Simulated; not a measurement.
# Geometry relaxation of LaTiGe (part 1 of 2)

The run: geometry relaxation of LaTiGe (P4/nmm, 6 atoms in the cell). Method and program: DFT PBEsol, scalar-relativistic, plane waves, PAW, no spin polarisation.

The structure derives from a Materials Project entry. Figures and captions count atoms from 1; the log counts them from 0 in places.

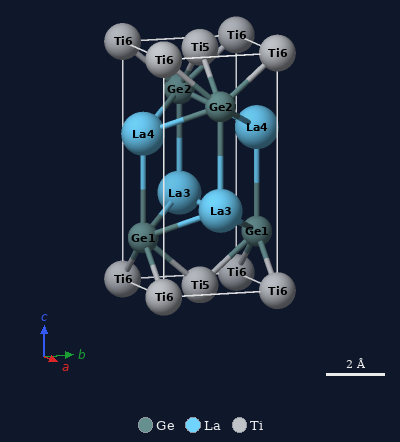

*The structure as given in the input (ball-and-stick view of the cell of the calculation, seen slightly off an axis; atoms are numbered from 1 in the order of the input). An atom can appear more than once, as a periodic image.*

## Key numbers

```tsv
quantity	value
outcome	converged
space group (tolerance 0.01 Å)	P4/nmm (129)
electrons treated	74
free energy	−25781.2270 eV
Fermi energy	12.495 eV
gap on the k-point mesh	none (metallic)
pressure	0.01 GPa
final volume	133.57 Å³
largest force (length of the vector) at the end	0.002 eV/Å
final cell	a = 4.129 Å, b = 4.129 Å, c = 7.833 Å, α = 90.00°, β = 90.00°, γ = 90.00°
hardware	8 threads of Arm Neoverse V2, 24 GiB of memory available, shared host
wall time	23 s (CPU time 2.8 min)
peak memory	0.84 GiB
```

## The input
```yaml
crystal:
  lattice:
    - [4.17282813, 0.0, 0.0]
    - [0.0, 4.17282813, 0.0]
    - [0.0, 0.0, 8.30794209]
  atoms:
    - { symbol: Ge, position: [0.5, 0.0, 0.21226663] }
    - { symbol: Ge, position: [0.0, 0.5, 0.78773337] }
    - { symbol: La, position: [0.0, 0.5, 0.349881] }
    - { symbol: La, position: [0.5, 0.0, 0.650119] }
    - { symbol: Ti, position: [0.5, 0.5, 0.0] }
    - { symbol: Ti, position: [0.0, 0.0, 0.0] }
basis:
  ecutwfc: 420
kpoints:
  mp_grid: { grid: [8, 8, 4] }
hamiltonian:
  xc: pbesol
scf:
  occupations: { method: gaussian, width: 0.05 }
output:
  forces: true
  stress: true
  eigenvalues: true
  write_density: true
  write_potential: true
  elf: true
  volumetric_format: npy
relax:
  adjacent_minimum: "off"
  f_tol: 0.005
  max_steps: 80
  cell: { stress_tol: 0.05 }
```

Run as:
```bash
dft run input.yaml --threads 8 --pin off --max-ram 14336MiB --backend cpu --events-out ev --progress --plain --runs-dir out
```

## The program's output
```
Engine: dft, aarch64-unknown-linux-gnu
Pseudopotentials: kind: paw
Pseudopotential: Ge, paw, valence charge 14, recommended cutoff 420 eV (normal), Ge.paw
Pseudopotential: La, paw, valence charge 11, recommended cutoff 420 eV (normal), La.paw
Pseudopotential: Ti, paw, valence charge 12, recommended cutoff 420 eV (normal), Ti.paw
Functional definition: PBEsol
  exchange = pbesol_x
  correlation = pbesol_c
Crystal: 6 atoms, lattice volume = 144.662 Å³
Basis set: ecut = 420 eV, 2787 PW (Γ), exchange–correlation on 60×60×120 points (8 copies of the dense FFT grid, shifted against one another)
Bands: 45, of which v1, the nominal top of the filled ones, is band 37 counted from 1 (36 counted from 0)
Symmetry: 16 space group operations
Space group: P4/nmm (ITA 129), of the structure as read, at distance tolerance 5.2e-5 Å
k-points: 45 of 256
Non-local potential: Ge, projectors of the file, l = 0: 2, l = 1: 2, l = 2: 3, l = 3: 1
Non-local potential: La, projectors of the file, l = 0: 3, l = 1: 2, l = 2: 2, l = 3: 3
Non-local potential: Ti, projectors of the file, l = 0: 3, l = 1: 2, l = 2: 3, l = 3: 1
PAW form: soft (Blöchl's): semilocal exchange-correlation on the pseudo side does not see the compensation charge
PAW frozen core: Ge, regenerated for the run's functional, and the local potential with it (the file was generated under x = pbe(κ = 0.804, μ = 0.2195149727645171), c = pbe(β = 0.06672455060314922))
PAW frozen core: La, regenerated for the run's functional, and the local potential with it (the file was generated under x = pbe(κ = 0.804, μ = 0.2195149727645171), c = pbe(β = 0.06672455060314922))
PAW frozen core: Ti, regenerated for the run's functional, and the local potential with it (the file was generated under x = pbe(κ = 0.804, μ = 0.2195149727645171), c = pbe(β = 0.06672455060314922))
PAW one-centre angular grid: Ge, 590 points (default); XC on 64 Gauss nodes
PAW one-centre angular grid: La, 590 points (default); XC on 64 Gauss nodes
PAW one-centre angular grid: Ti, 590 points (default); XC on 64 Gauss nodes
Initial density: superposition of atomic densities (neutral atoms: chi_scale 0, normalization atom), corrected by the library's trained network
Initial wavefunctions: pseudopotential atomic-orbital guess
Functional: x = pbesol(κ = 0.804, μ = 0.12345679012345678), c = pbesol(β = 0.046)
SCF iter   1: F=—  HF=-25781.027272 eV  |F-HF|=—  |Δ(HF+E_count)|=         —  Δρ=8.54e-3  dr2=2.92e-1  ethr=1.77e-3  ⟨swp⟩=6.9  Hψ=9163  notcnv=0
preconditioner: auto → Kerker (q_TF=auto, 2.440 Å⁻¹)  [metal: Δε(μ)=0.008 eV  Ē_g=8.575 eV  σ=0.050 eV  W_gap=0.09  n_scr=38 (ndim 8)  ℏωp=18.0 eV  f_vac=0.000  D(μ)=10.71/eV (n_scr^D=116)]
SCF iter   2: F=—  HF=-25781.017467 eV  |F-HF|=—  |Δ(HF+E_count)|=   9.80e-3  Δρ=3.41e-3  dr2=2.20e-2  ethr=3.95e-4  ⟨swp⟩=3.0  Hψ=2726  notcnv=0  defer=108
SCF iter   3: F=—  HF=-25781.015547 eV  |F-HF|=—  |Δ(HF+E_count)|=   1.92e-3  Δρ=9.36e-4  dr2=1.91e-3  ethr=2.98e-5  ⟨swp⟩=2.2  Hψ=2933  notcnv=0  defer=108
SCF iter   4: F=—  HF=-25781.015304 eV  |F-HF|=—  |Δ(HF+E_count)|=   2.42e-4  Δρ=3.74e-4  dr2=2.27e-4  ethr=2.58e-6  ⟨swp⟩=2.0  Hψ=3507  notcnv=0  defer=108
SCF iter   5: F=—  HF=-25781.015208 eV  |F-HF|=—  |Δ(HF+E_count)|=   9.65e-5  Δρ=1.31e-4  dr2=3.58e-5  ethr=3.07e-7  ⟨swp⟩=2.0  Hψ=3165  notcnv=0  defer=108
SCF iter   6: F=—  HF=-25781.015111 eV  |F-HF|=—  |Δ(HF+E_count)|=   9.70e-5  Δρ=5.18e-5  dr2=3.34e-6  ethr=4.83e-8  ⟨swp⟩=2.1  Hψ=3327  notcnv=0  defer=108
SCF iter   7: F=—  HF=-25781.015111 eV  |F-HF|=—  |Δ(HF+E_count)|=   1.31e-7  Δρ=9.33e-6  dr2=1.23e-7  ethr=4.52e-9  ⟨swp⟩=2.1  Hψ=3243  notcnv=0  defer=108
SCF iter   8: F=-25781.015111 eV  HF=-25781.015111 eV  |F-HF|=1.06e-8  |Δ(HF+E_count)|=   2.18e-8  Δρ=2.70e-6  dr2=7.34e-9  ethr=1.35e-10  ⟨swp⟩=17.6  Hψ=15974  notcnv=0
SCF 1 converged in 8 iterations: F = -25781.015111 eV  dr2 = 7.34e-9
  greatest PAW one-centre occupation: 0.999 electrons in one spin orbital (limit 2), on the Ti atom at site 5 (counted from 0), in its partial waves of l = 0
relax step   1: F+E_penalty+E_count = -25781.01511066 eV  Δ(F+E_penalty+E_count) = +0.000e0 eV  max|allowed force component| = 3.943e-1 eV/Å  Δτ_max = 0.0000 Å  P = -5.179 GPa  Ω = 144.662 Å³  (8 SCF iters, dr2 threshold 1.00e-7 eV, accepted)
Crystal: 6 atoms, lattice volume = 128.909 Å³
Basis set: ecut = 420 eV, 2515 PW (Γ), exchange–correlation on 60×60×120 points (8 copies of the dense FFT grid, shifted against one another)
Initial density: handed on by an earlier stage of this run
Initial wavefunctions: those handed on with the density
iter 1 solved again at ethr=6.45e-4 eV; its pass at ethr=3.10e-3 eV (dr2=4.77e-1 eV) is discarded
SCF iter   1: F=—  HF=-25781.148471 eV  |F-HF|=—  |Δ(HF+E_count)|=         —  Δρ=7.98e-3  dr2=4.72e-1  ethr=6.45e-4  ⟨swp⟩=1.2  Hψ=12503  notcnv=0
preconditioner: auto → Kerker (q_TF=auto, 2.487 Å⁻¹)  [metal: Δε(μ)=0.001 eV  Ē_g=14.554 eV  σ=0.050 eV  W_gap=0.01  n_scr=38 (ndim 8)  ℏωp=24.0 eV  f_vac=0.000  D(μ)=9.94/eV (n_scr^D=116)]
SCF iter   2: F=—  HF=-25781.126941 eV  |F-HF|=—  |Δ(HF+E_count)|=   2.15e-2  Δρ=3.33e-3  dr2=7.24e-2  ethr=6.38e-4  ⟨swp⟩=2.7  Hψ=2354  notcnv=0
SCF iter   3: F=—  HF=-25781.120219 eV  |F-HF|=—  |Δ(HF+E_count)|=   6.72e-3  Δρ=1.25e-3  dr2=2.86e-3  ethr=9.78e-5  ⟨swp⟩=2.5  Hψ=2824  notcnv=0
SCF iter   4: F=—  HF=-25781.119763 eV  |F-HF|=—  |Δ(HF+E_count)|=   4.56e-4  Δρ=5.40e-4  dr2=5.67e-4  ethr=3.87e-6  ⟨swp⟩=2.2  Hψ=3626  notcnv=0
SCF iter   5: F=—  HF=-25781.119430 eV  |F-HF|=—  |Δ(HF+E_count)|=   3.33e-4  Δρ=1.85e-4  dr2=1.04e-4  ethr=7.66e-7  ⟨swp⟩=2.0  Hψ=3337  notcnv=0
SCF iter   6: F=—  HF=-25781.119410 eV  |F-HF|=—  |Δ(HF+E_count)|=   2.03e-5  Δρ=8.38e-5  dr2=3.56e-5  ethr=1.40e-7  ⟨swp⟩=2.1  Hψ=3219  notcnv=0
SCF iter   7: F=—  HF=-25781.119407 eV  |F-HF|=—  |Δ(HF+E_count)|=   2.38e-6  Δρ=1.40e-5  dr2=6.40e-7  ethr=8.11e-10  ⟨swp⟩=11.7  Hψ=18029  notcnv=0
SCF iter   8: F=-25781.119407 eV  HF=-25781.119407 eV  |F-HF|=1.34e-8  |Δ(HF+E_count)|=   5.98e-8  Δρ=3.45e-6  dr2=1.96e-8  ethr=8.11e-10  ⟨swp⟩=10.5  Hψ=14644  notcnv=0
the search or the solves at the SCF's close seem to have found levels that the self-consistency loop had missed (the run counts 3). By its estimate they hold under 1e-12 electrons; where the run keeps them, the occupations were computed again with them
SCF 2 converged in 8 iterations: F = -25781.119407 eV  dr2 = 1.96e-8
relax step   2: F+E_penalty+E_count = -25781.11940722 eV  Δ(F+E_penalty+E_count) = -1.043e-1 eV  max|allowed force component| = 4.971e-1 eV/Å  Δτ_max = 0.0363 Å  P = +4.223 GPa  Ω = 128.909 Å³  energy of the carried Pulay correction = +1.123e-3 eV  (8 SCF iters, dr2 threshold 6.00e-7 eV, accepted)
Crystal: 6 atoms, lattice volume = 134.694 Å³
Basis set: ecut = 420 eV, 2651 PW (Γ), exchange–correlation on 60×60×120 points (8 copies of the dense FFT grid, shifted against one another)
iter 1 solved again at ethr=6.57e-4 eV; its pass at ethr=3.10e-3 eV (dr2=4.86e-1 eV) is discarded
SCF iter   1: F=—  HF=-25781.238931 eV  |F-HF|=—  |Δ(HF+E_count)|=         —  Δρ=6.95e-3  dr2=4.86e-1  ethr=6.57e-4  ⟨swp⟩=1.1  Hψ=12814  notcnv=0
preconditioner: auto → Kerker (q_TF=auto, 2.469 Å⁻¹)  [metal: Δε(μ)=0.005 eV  Ē_g=8.653 eV  σ=0.050 eV  W_gap=0.05  n_scr=38 (ndim 8)  ℏωp=18.7 eV  f_vac=0.000  D(μ)=10.88/eV (n_scr^D=140)]
SCF iter   2: F=—  HF=-25781.220432 eV  |F-HF|=—  |Δ(HF+E_count)|=   1.85e-2  Δρ=2.41e-3  dr2=7.13e-2  ethr=6.57e-4  ⟨swp⟩=3.4  Hψ=2445  notcnv=0
SCF iter   3: F=—  HF=-25781.215964 eV  |F-HF|=—  |Δ(HF+E_count)|=   4.47e-3  Δρ=8.58e-4  dr2=1.83e-3  ethr=9.64e-5  ⟨swp⟩=2.2  Hψ=2352  notcnv=0  defer=3
SCF iter   4: F=—  HF=-25781.215635 eV  |F-HF|=—  |Δ(HF+E_count)|=   3.29e-4  Δρ=3.75e-4  dr2=2.31e-4  ethr=2.47e-6  ⟨swp⟩=2.0  Hψ=3691  notcnv=0  defer=3
SCF iter   5: F=—  HF=-25781.215394 eV  |F-HF|=—  |Δ(HF+E_count)|=   2.41e-4  Δρ=1.23e-4  dr2=3.45e-5  ethr=3.12e-7  ⟨swp⟩=2.0  Hψ=3232  notcnv=0  defer=3
SCF iter   6: F=—  HF=-25781.215383 eV  |F-HF|=—  |Δ(HF+E_count)|=   1.06e-5  Δρ=4.47e-5  dr2=3.01e-6  ethr=4.67e-8  ⟨swp⟩=2.0  Hψ=3391  notcnv=0  defer=3
SCF iter   7: F=-25781.215383 eV  HF=-25781.215383 eV  |F-HF|=1.18e-7  |Δ(HF+E_count)|=   6.02e-7  Δρ=1.09e-5  dr2=1.82e-7  ethr=8.11e-10  ⟨swp⟩=13.8  Hψ=19962  notcnv=0
SCF 3 converged in 7 iterations: F = -25781.215383 eV  dr2 = 1.82e-7
  Residual-converged pass: ⟨swp⟩=1.0  Hψ=2206  notcnv=0  max |occ|·‖R‖ = 7.0e-9 eV (tolerance 1.0e-8 eV)  dr2=1.82e-7  dr2_onsite=5.58e-8  max |Δocc| = 3.9e-10
relax step   3: F+E_penalty+E_count = -25781.21538254 eV  Δ(F+E_penalty+E_count) = -9.598e-2 eV  max|allowed force component| = 3.522e-2 eV/Å  Δτ_max = 0.0370 Å  P = -0.341 GPa  Ω = 134.694 Å³  energy of the carried Pulay correction = +6.960e-4 eV  (7 SCF iters, dr2 threshold 6.00e-7 eV, accepted)
Crystal: 6 atoms, lattice volume = 134.120 Å³
Basis set: ecut = 420 eV, 2635 PW (Γ), exchange–correlation on 60×60×120 points (8 copies of the dense FFT grid, shifted against one another)
iter 1 solved again at ethr=1.91e-5 eV; its pass at ethr=3.10e-3 eV (dr2=1.41e-2 eV) is discarded
SCF iter   1: F=—  HF=-25781.226491 eV  |F-HF|=—  |Δ(HF+E_count)|=         —  Δρ=1.34e-3  dr2=1.33e-2  ethr=1.91e-5  ⟨swp⟩=2.1  Hψ=11955  notcnv=0
preconditioner: auto → Kerker (q_TF=auto, 2.471 Å⁻¹)  [metal: Δε(μ)=0.014 eV  Ē_g=14.571 eV  σ=0.050 eV  W_gap=0.16  n_scr=38 (ndim 8)  ℏωp=23.6 eV  f_vac=0.000  D(μ)=9.40/eV (n_scr^D=116)]
SCF iter   2: F=—  HF=-25781.225790 eV  |F-HF|=—  |Δ(HF+E_count)|=   7.01e-4  Δρ=6.37e-4  dr2=2.43e-3  ethr=1.79e-5  ⟨swp⟩=1.0  Hψ=2025  notcnv=0
SCF iter   3: F=—  HF=-25781.225555 eV  |F-HF|=—  |Δ(HF+E_count)|=   2.35e-4  Δρ=1.95e-4  dr2=9.83e-5  ethr=3.28e-6  ⟨swp⟩=1.5  Hψ=2089  notcnv=0
SCF iter   4: F=—  HF=-25781.225464 eV  |F-HF|=—  |Δ(HF+E_count)|=   9.05e-5  Δρ=1.02e-4  dr2=1.24e-5  ethr=1.33e-7  ⟨swp⟩=2.5  Hψ=3624  notcnv=0
SCF iter   5: F=—  HF=-25781.225449 eV  |F-HF|=—  |Δ(HF+E_count)|=   1.50e-5  Δρ=3.31e-5  dr2=1.67e-6  ethr=1.68e-8  ⟨swp⟩=2.2  Hψ=3334  notcnv=0
SCF iter   6: F=-25781.225449 eV  HF=-25781.225449 eV  |F-HF|=7.25e-8  |Δ(HF+E_count)|=   2.99e-7  Δρ=6.30e-6  dr2=7.90e-8  ethr=8.11e-10  ⟨swp⟩=14.1  Hψ=19049  notcnv=0
SCF 4 converged in 6 iterations: F = -25781.225449 eV  dr2 = 7.90e-8
  Residual-converged pass: ⟨swp⟩=1.0  Hψ=2205  notcnv=0  max |occ|·‖R‖ = 7.0e-9 eV (tolerance 1.0e-8 eV)  dr2=7.90e-8  dr2_onsite=3.97e-8  max |Δocc| = 2.1e-10
relax step   4: F+E_penalty+E_count = -25781.22544901 eV  Δ(F+E_penalty+E_count) = -1.007e-2 eV  max|allowed force component| = 2.828e-2 eV/Å  Δτ_max = 0.0101 Å  P = -0.179 GPa  Ω = 134.120 Å³  energy of the carried Pulay correction = +7.377e-4 eV  (6 SCF iters, dr2 threshold 6.00e-7 eV, accepted)
Crystal: 6 atoms, lattice volume = 133.335 Å³
Basis set: ecut = 420 eV, 2579 PW (Γ), exchange–correlation on 60×60×120 points (8 copies of the dense FFT grid, shifted against one another)
iter 1 solved again at ethr=6.57e-5 eV; its pass at ethr=3.10e-3 eV (dr2=4.86e-2 eV) is discarded
SCF iter   1: F=—  HF=-25781.230247 eV  |F-HF|=—  |Δ(HF+E_count)|=         —  Δρ=2.37e-3  dr2=4.77e-2  ethr=6.57e-5  ⟨swp⟩=1.6  Hψ=12014  notcnv=0
preconditioner: auto → Kerker (q_TF=auto, 2.473 Å⁻¹)  [metal: Δε(μ)=0.011 eV  Ē_g=14.580 eV  σ=0.050 eV  W_gap=0.13  n_scr=38 (ndim 8)  ℏωp=23.6 eV  f_vac=0.000  D(μ)=8.37/eV (n_scr^D=76)]
SCF iter   2: F=—  HF=-25781.228116 eV  |F-HF|=—  |Δ(HF+E_count)|=   2.13e-3  Δρ=9.24e-4  dr2=7.67e-3  ethr=6.44e-5  ⟨swp⟩=1.4  Hψ=2048  notcnv=0
SCF iter   3: F=—  HF=-25781.227529 eV  |F-HF|=—  |Δ(HF+E_count)|=   5.87e-4  Δρ=2.86e-4  dr2=2.15e-4  ethr=1.04e-5  ⟨swp⟩=1.8  Hψ=2438  notcnv=0
SCF iter   4: F=—  HF=-25781.227437 eV  |F-HF|=—  |Δ(HF+E_count)|=   9.23e-5  Δρ=1.35e-4  dr2=2.08e-5  ethr=2.90e-7  ⟨swp⟩=2.0  Hψ=3437  notcnv=0
SCF iter   5: F=—  HF=-25781.227411 eV  |F-HF|=—  |Δ(HF+E_count)|=   2.57e-5  Δρ=4.37e-5  dr2=3.20e-6  ethr=2.81e-8  ⟨swp⟩=2.1  Hψ=3311  notcnv=0
SCF iter   6: F=-25781.227410 eV  HF=-25781.227411 eV  |F-HF|=2.37e-7  |Δ(HF+E_count)|=   5.38e-7  Δρ=1.01e-5  dr2=2.80e-7  ethr=8.11e-10  ⟨swp⟩=14.9  Hψ=20989  notcnv=0
the search or the solves at the SCF's close seem to have found levels that the self-consistency loop had missed (the run counts 2). By its estimate they hold under 1e-12 electrons; where the run keeps them, the occupations were computed again with them
SCF 5 converged in 6 iterations: F = -25781.227410 eV  dr2 = 2.80e-7
  Residual-converged pass: ⟨swp⟩=1.1  Hψ=2208  notcnv=0  max |occ|·‖R‖ = 7.0e-9 eV (tolerance 1.0e-8 eV)  dr2=2.80e-7  dr2_onsite=5.97e-8  max |Δocc| = 3.1e-10
relax step   5: F+E_penalty+E_count = -25781.22741028 eV  Δ(F+E_penalty+E_count) = -1.961e-3 eV  max|allowed force component| = 1.841e-2 eV/Å  Δτ_max = 0.0165 Å  P = +0.087 GPa  Ω = 133.335 Å³  energy of the carried Pulay correction = +7.948e-4 eV  (6 SCF iters, dr2 threshold 6.00e-7 eV, accepted)
Crystal: 6 atoms, lattice volume = 133.569 Å³
Basis set: ecut = 420 eV, 2603 PW (Γ), exchange–correlation on 60×60×120 points (8 copies of the dense FFT grid, shifted against one another)
iter 1 solved again at ethr=6.38e-6 eV; its pass at ethr=3.10e-3 eV (dr2=4.72e-3 eV) is discarded
SCF iter   1: F=—  HF=-25781.228262 eV  |F-HF|=—  |Δ(HF+E_count)|=         —  Δρ=7.45e-4  dr2=4.84e-3  ethr=6.38e-6  ⟨swp⟩=2.1  Hψ=11134  notcnv=0
preconditioner: auto → Kerker (q_TF=auto, 2.473 Å⁻¹)  [metal: Δε(μ)=0.029 eV  Ē_g=14.589 eV  σ=0.050 eV  W_gap=0.32  n_scr=38 (ndim 8)  ℏωp=23.6 eV  f_vac=0.000  D(μ)=8.34/eV (n_scr^D=76)]
SCF iter   2: F=—  HF=-25781.228057 eV  |F-HF|=—  |Δ(HF+E_count)|=   2.05e-4  Δρ=2.87e-4  dr2=7.98e-4  ethr=6.38e-6  ⟨swp⟩=1.0  Hψ=2025  notcnv=0
SCF iter   3: F=—  HF=-25781.227999 eV  |F-HF|=—  |Δ(HF+E_count)|=   5.80e-5  Δρ=8.94e-5  dr2=1.94e-5  ethr=1.08e-6  ⟨swp⟩=1.7  Hψ=2416  notcnv=0
SCF iter   4: F=—  HF=-25781.227922 eV  |F-HF|=—  |Δ(HF+E_count)|=   7.71e-5  Δρ=2.35e-5  dr2=7.84e-7  ethr=2.63e-8  ⟨swp⟩=2.3  Hψ=3439  notcnv=0
SCF iter   5: F=—  HF=-25781.227922 eV  |F-HF|=—  |Δ(HF+E_count)|=   4.14e-7  Δρ=1.15e-5  dr2=1.65e-7  ethr=1.06e-9  ⟨swp⟩=2.0  Hψ=3451  notcnv=0
SCF iter   6: F=-25781.227921 eV  HF=-25781.227922 eV  |F-HF|=2.23e-8  |Δ(HF+E_count)|=   1.16e-7  Δρ=3.75e-6  dr2=2.65e-8  ethr=2.23e-10  ⟨swp⟩=12.3  Hψ=16890  notcnv=0
SCF 6 converged in 6 iterations: F = -25781.227921 eV  dr2 = 2.65e-8
relax step   6: F+E_penalty+E_count = -25781.22792148 eV  Δ(F+E_penalty+E_count) = -5.112e-4 eV  max|allowed force component| = 1.849e-3 eV/Å  Δτ_max = 0.0052 Å  P = +0.003 GPa  Ω = 133.569 Å³  energy of the carried Pulay correction = +7.777e-4 eV  (6 SCF iters, dr2 threshold 2.20e-7 eV, accepted)
Basis set: ecut = 420 eV, 2603 PW (Γ), exchange–correlation on 60×60×108 points (8 copies of the dense FFT grid, shifted against one another)
Initial wavefunctions: pseudopotential atomic-orbital guess (no wavefunctions were taken with the density)
iter 1 solved again at ethr=1.63e-6 eV; its pass at ethr=3.10e-3 eV (dr2=1.21e-3 eV) is discarded
SCF iter   1: F=—  HF=-25781.227111 eV  |F-HF|=—  |Δ(HF+E_count)|=         —  Δρ=4.87e-5  dr2=5.18e-7  ethr=1.63e-6  ⟨swp⟩=2.8  Hψ=13014  notcnv=0
eigensolver tolerance schedule: the retry pair's looser diagonalisation over-reported the residual by 2334.97 of it (diagonalisation noise at an unbounded share of the residual, at the tolerance the schedule requests for it); recorded, not acted on — ethr = c·dr2/N_el stays at c = 1.0e-1
preconditioner: auto → Kerker (q_TF=auto, 2.473 Å⁻¹)  [metal: Δε(μ)=0.027 eV  Ē_g=14.587 eV  σ=0.050 eV  W_gap=0.29  n_scr=38 (ndim 8)  ℏωp=23.6 eV  f_vac=0.000  D(μ)=8.37/eV (n_scr^D=76)]
SCF iter   2: F=—  HF=-25781.227026 eV  |F-HF|=—  |Δ(HF+E_count)|=   8.50e-5  Δρ=3.32e-5  dr2=5.11e-7  ethr=7.00e-10  ⟨swp⟩=3.0  Hψ=5039  notcnv=0
SCF iter   3: F=—  HF=-25781.227026 eV  |F-HF|=—  |Δ(HF+E_count)|=   1.22e-7  Δρ=1.24e-5  dr2=7.75e-8  ethr=6.90e-10  ⟨swp⟩=2.6  Hψ=3037  notcnv=0
SCF iter   4: F=—  HF=-25781.227026 eV  |F-HF|=—  |Δ(HF+E_count)|=   2.67e-8  Δρ=1.69e-6  dr2=3.63e-9  ethr=1.05e-10  ⟨swp⟩=2.0  Hψ=3130  notcnv=0
SCF iter   5: F=—  HF=-25781.227026 eV  |F-HF|=—  |Δ(HF+E_count)|=   1.25e-9  Δρ=3.21e-7  dr2=1.34e-10  ethr=4.90e-12  ⟨swp⟩=2.0  Hψ=3262  notcnv=0
SCF iter   6: F=-25781.227026 eV  HF=-25781.227026 eV  |F-HF|=1.82e-11  |Δ(HF+E_count)|=  2.55e-11  Δρ=8.48e-8  dr2=1.65e-11  ethr=1.00e-12  ⟨swp⟩=8.3  Hψ=11315  notcnv=0
SCF 7 converged in 6 iterations: F = -25781.227026 eV  dr2 = 1.65e-11
relax step   7: F+E_penalty+E_count = -25781.22702615 eV  Δ(F+E_penalty+E_count) = +8.953e-4 eV  max|allowed force component| = 1.636e-3 eV/Å  Δτ_max = 0.0000 Å  P = +0.007 GPa  Ω = 133.569 Å³  stress off target by 2.35e-2 GPa  SCF on the basis re-selected at this cell (its energy is not comparable with the rows above)  (6 SCF iters)
```

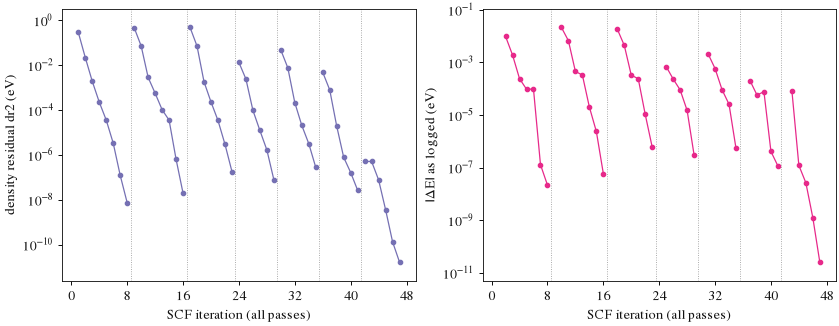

*Convergence of the self-consistent field: density residual dr2 and size of the energy change against the SCF iteration. The dotted lines part the SCF passes of the relaxation: geometry steps, rejected trials and re-solves on a re-selected basis.*

The 7 passes take 6 to 8 iterations each, 47 in all.
